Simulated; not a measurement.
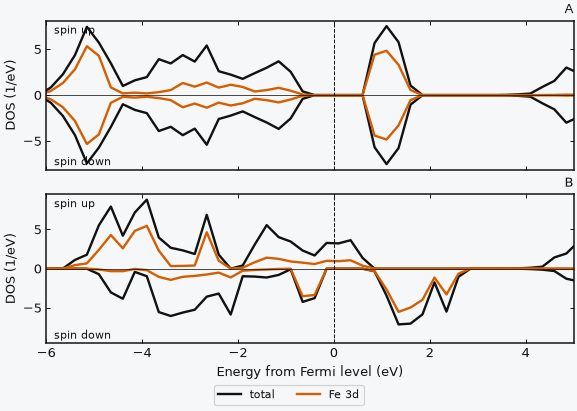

Spin-resolved densities of states of KFeS$_{2}$, space group C2/c, 8 atoms in the cell, a database entry, rescaled, in two magnetic states on the same cell (spin down negative; each from its own Fermi level). DFT with r2SCAN, PAW plane waves, spin-polarised, 3×3×4 k mesh, Fermi-Dirac smearing of 0.1 eV.

Q: Which panel is which state: ferromagnetic and antiferromagnetic?

A: A is antiferromagnetic (net moment 0.0 μB, local moments 7.5 μB in all, gap 1.26 eV); B is ferromagnetic (net moment 6.0 μB, local moments 6.4 μB in all, half-metal). Unequal spin channels mark a net moment; equal ones mean that moments cancel or are absent.

Q: Which of these states is lowest in energy?

A: The antiferromagnetic one; the ferromagnetic state lies 142 meV an atom higher. Other orders weren't compared here.

Of two timed runs behind this (inputs of 8 atoms), the shorter took 2.5 min of wall time and the longer 5.7 min, on one thread (processor not recorded). The program was a development build.
